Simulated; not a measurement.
# Lattice vibrations of Cs along high-symmetry lines

Cs, cubic, space group Im3̄m (No. 229), with a = 6.159 Å. Frequencies computed with PBE by density-functional perturbation theory on 4 × 4 × 4 wavevectors (a plane-wave cutoff of 420 eV and 12 × 12 × 12 k-points), at the computed lattice constants. The density of states is smoothed a little. Dots mark the points of the path between which the lines are smooth curves.

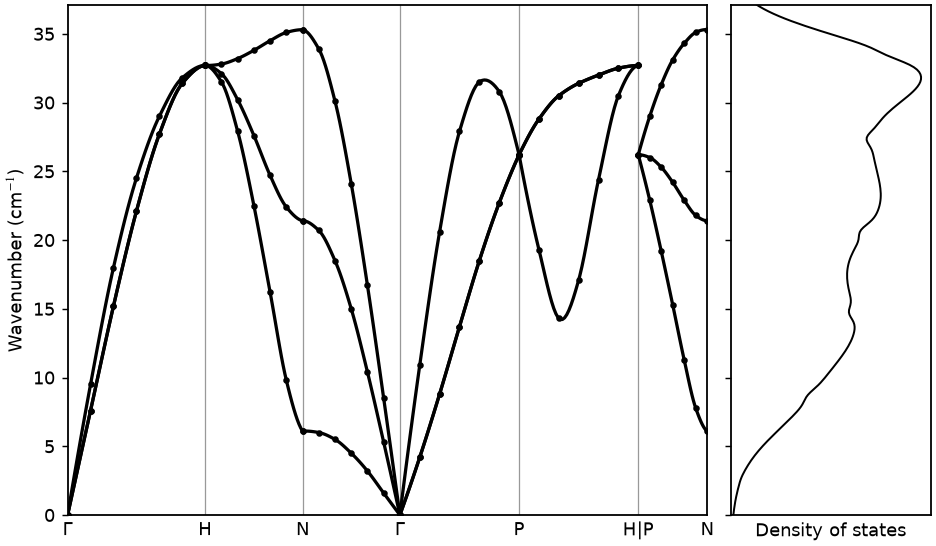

The top of the dispersion is 35.3 cm⁻¹, reached at N. Half of the modes lie below 23.0 cm⁻¹, and the density of states is highest near 32.0 cm⁻¹. The slopes of the acoustic branches next to Γ give speeds of sound towards H of 0.8 km/s for the two transverse waves and 1.1 km/s for the longitudinal one. The zero-point energy comes to 4.2 meV per atom.

Cost of the run (DFPT phonons and electron-phonon coupling, PBE, Cs, 1 atom, k-mesh 12×12×12, cutoff 420 eV, q-mesh 4×4×4, dense mesh 24×24×24): 62 s of wall time on 1 × NVIDIA GB200 (shared by up to 2 runs) with 16 threads of Arm Neoverse V2, shared host.
